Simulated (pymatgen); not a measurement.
# VSbO₄: powder lines of still and of vibrating atoms

VSbO₄ (space group Cm, No. 8), a = 9.011 Å, b = 6.521 Å, c = 6.220 Å and β = 133.6° (computed by DFT). The lines were computed for Mo Kα₁ radiation (0.7093 Å) by kinematic theory, once with the atoms at rest and then with B factors that average 0.35 Å², 0.71 Å² and 1.41 Å². Each pattern is scaled to its strongest line; the right panel compares each line with its height for atoms at rest, relative to the line at the lowest angle.

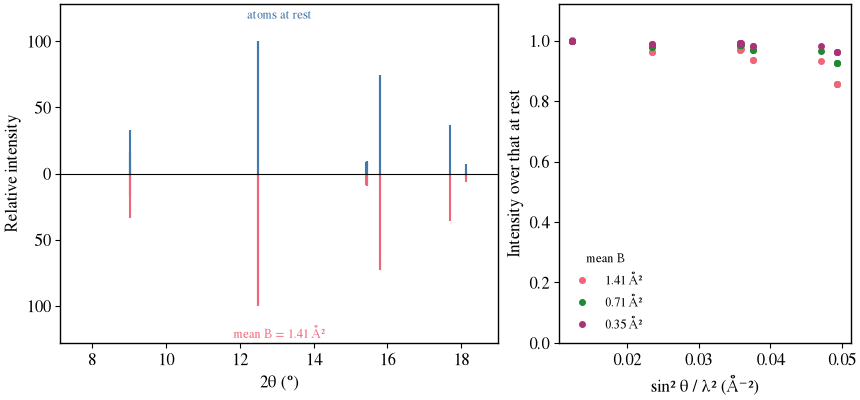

Thermal motion leaves every line where it is and weakens it by exp(−2B sin² θ/λ²), the more the higher the angle. (402̄) at 18.14°, the line at the highest angle that all runs share, keeps 86 % of its intensity when B averages 1.41 Å², measured against (001) at 9.04°. The formula with that mean B gives 90 %. The difference comes from the atoms' unlike B factors, which weigh differently in each line. Whether VSbO₄ takes this structure at room conditions isn't tested here.

Run times and hardware (pymatgen, X-ray powder pattern, VSbO4): 4 runs, 1.4 s each, on 1 thread of Arm Neoverse V1, shared host.
